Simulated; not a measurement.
# LiNbO3 (R3c): G0W0 against the exchange fraction of its start, part 2 of 2

How do the start's gap and the G0W0 gap of LiNbO3 (R3c) follow the exact-exchange fraction?

G0W0 on a series of starts, plane waves, PAW. Known limits of the many-body steps: not at the basis limit; no spin-orbit coupling.

So far. Step 5 (Start PBE with 50 % screened exact exchange): Against the run with 4×4×4 mesh, 443 empty bands, screening to 150 eV, PAW set soft_1 files on PBE with 40 % screened exact exchange, the gap moves by +0.16 eV, while the start moved by +0.67 eV.

## 6. Start PBE with 60 % screened exact exchange

This step: G0W0 on PBE, screened, (fraction 0.6, omega 0.2078 1/A), plane waves, PAW; PAW set soft_1.

File input.yaml:

```yaml
crystal:
  lattice:
    - [2.5758, 1.4871388234, 4.623]
    - [-2.5758, 1.4871388234, 4.623]
    - [0.0, -2.9742776468, 4.623]
  atoms:
    - { symbol: Li, position: [0.2815, 0.2815, 0.2815] }
    - { symbol: Li, position: [0.7815, 0.7815, 0.7815] }
    - { symbol: Nb, position: [5.5e-05, 5.5e-05, 5.5e-05] }
    - { symbol: Nb, position: [0.500055, 0.500055, 0.500055] }
    - { symbol: O, position: [0.11231, 0.35836, 0.71959] }
    - { symbol: O, position: [0.71959, 0.11231, 0.35836] }
    - { symbol: O, position: [0.35836, 0.71959, 0.11231] }
    - { symbol: O, position: [0.21959, 0.85836, 0.61231] }
    - { symbol: O, position: [0.85836, 0.61231, 0.21959] }
    - { symbol: O, position: [0.61231, 0.21959, 0.85836] }
kpoints:
  mp_grid: { grid: [4, 4, 4] }
hamiltonian:
  xc:
    exchange: pbe
    correlation: pbe
    exx: { coeff: 0.6, omega: 0.2078 }
  pseudopotentials: { kind: paw, paw: { folder: soft_1 } }
scf:
  occupations: { method: fixed }
gw:
  n_empty_bands: 443
  ecut_chi: 150.0
  qp_bands: [v3, c3]
  qp_kpoints: band_edges
  screening: { model: contour_deformation }
```

On the command line:

```sh
$ dft run input.yaml --threads 3 --pin off --max-ram 92160MiB --backend cuda --events-out ev --progress --plain --runs-dir out --devices 1 --max-vram 13GiB
```

Numbers of over 12 decimals in the logs are rounded to 6 here.

Output:

```text
GPUs: using 1 of 1 available (devices: 1).
[...]
GPU FFT provider: cuFFT
GPU libraries: cuBLAS 13.8.2, cuFFT 12.4.0, cuSOLVER 12.3.4
Crystal: 10 atoms, lattice volume = 106.252 Å³
Basis set: ecut = 420 eV, 2091 PW (Γ)
Bands: 44, of which v1, the nominal top of the filled ones, is band 34 counted from 1 (33 counted from 0)
Symmetry: 6 space group operations
[...]
k-points: 13 of 64 (time reversal used)
[...]
1    32      3.9804   -25.8600     3.5587   -23.5041  0.8149     5.1737     5.1832  root
     1    33      4.2329   -25.6103     3.5822   -23.2275  0.8135     5.4227     5.4322  root
[...]
12    34      4.0722   -25.6980     3.5922   -23.3151  0.8134     5.2717     5.2815  root
    12    35     13.1305   -12.7613    -4.6547   -17.3830  0.8355    13.0976    13.0976  root
    12    36     13.1305   -12.7613    -4.6547   -17.3830  0.8355    13.0976    13.0976  root
    12    37     13.3450   -13.6157    -4.6238   -18.2785  0.8318    13.3839    13.3839  root
[key lines of the parts left out:]
Free energy (F): -12938.212186 eV
Fermi energy:    4.460921 eV
```

It took 100 s on 1 × NVIDIA H100 80GB HBM3 (shared by 6 runs) with 3 threads of AMD EPYC 7R13 (Zen 3), shared host; peak memory 2.2 GiB; 2.2 min of CPU time.

Numbers from this step:

```yaml
bands_summed: 477
rpa_eps_infinity_on_this_mesh_eigenvalues: 3.030, 3.159, 3.159
plane_waves_in_the_screening_matrix: 453
g0w0_gap_on_the_mesh: 6.204 eV
k_of_the_valence_top: 0, 0, 0
k_of_the_conduction_bottom: 0, 0.25, -0.5
starting_gap_on_the_mesh: 7.373 eV
least_direct_g0w0_gap_on_the_computed_points: 6.207 eV
```

Against the run with 4×4×4 mesh, 443 empty bands, screening to 150 eV, PAW set soft_1 files on PBE with 50 % screened exact exchange, the gap moves by +0.15 eV, while the start moved by +0.69 eV.

## 7. Start PBE with 90 % screened exact exchange

This step: G0W0 on PBE, screened, (fraction 0.9, omega 0.2078 1/A), plane waves, PAW; PAW set soft_1.

input.yaml, as its differences from that of step 6:

```diff
@@ -22,3 +22,3 @@
     correlation: pbe
-    exx: { coeff: 0.6, omega: 0.2078 }
+    exx: { coeff: 0.9, omega: 0.2078 }
   pseudopotentials: { kind: paw, paw: { folder: soft_1 } }
```

Output:

```text
GPUs: using 1 of 1 available (devices: 1).
[...]
GPU FFT provider: cuFFT
GPU libraries: cuBLAS 13.8.2, cuFFT 12.4.0, cuSOLVER 12.3.4
Crystal: 10 atoms, lattice volume = 106.252 Å³
Basis set: ecut = 420 eV, 2091 PW (Γ)
Bands: 44, of which v1, the nominal top of the filled ones, is band 34 counted from 1 (33 counted from 0)
Symmetry: 6 space group operations
[...]
k-points: 13 of 64 (time reversal used)
[...]
1    32      2.4343   -25.9516     3.1626   -25.1582  0.8443     4.7785     4.8034  root
     1    33      2.6994   -25.6969     3.1908   -24.8753  0.8431     5.0433     5.0686  root
[...]
12    34      2.5155   -25.7772     3.1972   -24.9681  0.8430     4.8779     4.9037  root
    12    35     13.8950   -12.2406    -4.3292   -15.8484  0.8624    13.1759    13.1735  root
    12    36     13.8950   -12.2406    -4.3292   -15.8484  0.8624    13.1759    13.1735  root
    12    37     14.1186   -13.0980    -4.3090   -16.7380  0.8593    13.4517    13.4496  root
[key lines of the parts left out:]
Free energy (F): -12943.915921 eV
Fermi energy:    2.935207 eV
```

Wall time 1.9 min (1 × NVIDIA H100 80GB HBM3 (shared by 6 runs) with 3 threads); peak memory 2.1 GiB.

This step gave:

* bands summed: 477
* RPA ε∞ on this mesh (eigenvalues): 2.588, 2.683, 2.683
* plane waves in the screening matrix: 453
* G0W0 gap on the mesh: 6.613 eV
* k of the valence top: 0, 0, 0
* k of the conduction bottom: 0, 0, 0
* starting gap on the mesh: 9.580 eV
* least direct G0W0 gap on the computed points: 6.613 eV

Against the run with 4×4×4 mesh, 443 empty bands, screening to 150 eV, PAW set soft_1 files on PBE with 60 % screened exact exchange, the gap moves by +0.41 eV, while the start moved by +2.21 eV.

## 8. The series

All with 4×4×4 mesh, 443 empty bands, screening to 150 eV, PAW set soft_1 files. The hybrids mix exact exchange into PBE, at short range alone; the row at zero is PBE. Times are wall times on 1 × NVIDIA H100 80GB HBM3 (shared by 6 runs) with 3 threads of AMD EPYC 7R13 (Zen 3), shared host, good to a factor of about two.

```csv
exact-exchange fraction,starting gap (eV),G0W0 gap (eV),shift (eV),mean RPA ε∞,time
0,3.62,5.15,+1.53,5.08,25 s
0.35,5.69,5.81,+0.12,3.69,92 s
0.4,6.02,5.89,−0.12,3.56,86 s
0.5,6.68,6.05,−0.63,3.32,98 s
0.6,7.37,6.20,−1.17,3.12,100 s
0.9,9.58,6.61,−2.97,2.65,1.9 min
```

How the two edges are built up, in eV (the quasiparticle level is the starting level plus Σx plus Σc less Vxc):

```csv
run,edge,start,Σx,Σc,Vxc,Z,QP
PBE,valence top,7.23,-25.79,4.55,-20.68,0.73,6.67
PBE,conduction bottom,10.85,-13.72,-4.97,-19.66,0.78,11.82
PBE with 90 % screened exact exchange,valence top,2.94,-25.96,3.19,-25.15,0.84,5.31
PBE with 90 % screened exact exchange,conduction bottom,12.52,-11.98,-4.20,-15.58,0.87,11.92
```

For a hybrid start, Vxc holds its share of exact exchange.

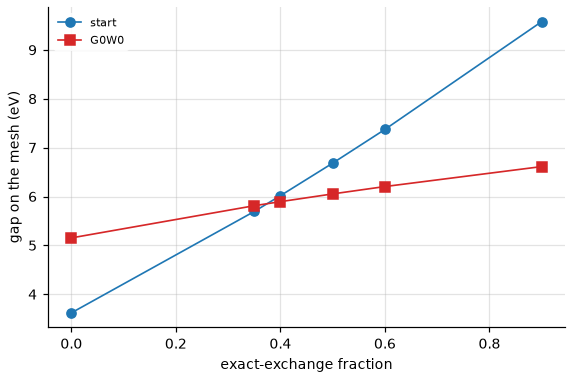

Starting and G0W0 gaps against the exact-exchange fraction.

## 9. What came out

```
PBE                                   : start 3.62 eV, G0W0 5.15 eV
PBE with 35 % screened exact exchange : start 5.69 eV, G0W0 5.81 eV
PBE with 40 % screened exact exchange : start 6.02 eV, G0W0 5.89 eV
PBE with 50 % screened exact exchange : start 6.68 eV, G0W0 6.05 eV
PBE with 60 % screened exact exchange : start 7.37 eV, G0W0 6.20 eV
PBE with 90 % screened exact exchange : start 9.58 eV, G0W0 6.61 eV
known limits                          : not at the basis limit; no spin-orbit coupling
```

In words: From 0 to 0.9 the starting gap changes by +5.96 eV and the G0W0 gap by +1.46 eV, while the mean ε∞ goes from 5.08 to 2.65. The correction changes sign near 0.37, where start and G0W0 agree at about 5.85 eV. Bands and cutoff are finite, so the gap is not at the basis limit. The miss can reach some tenths of an eV and take either sign; the mesh is an error of its own. The many-body steps are scalar-relativistic: spin-orbit coupling is not in them.

[Paths, hosts, dates, memory and timing lines, banners, echoed tables and standing remarks are left out of the program output.]

[Logs are printed without paths, hosts, clocks, repeated set-up lines and the standing remarks that a program may print on its own settings, such as how far it seeks lower states.]

[Runs of the session that timed out or met a known fault of the program may be left out.]

[Cells called generated may have been cut or substituted from an entry of the Crystallography Open Database or the Materials Project.]

[Hosts, paths, dates, database ids (printed as entryN), source tags and the programs' standing remarks are cut or masked in the printed files.]
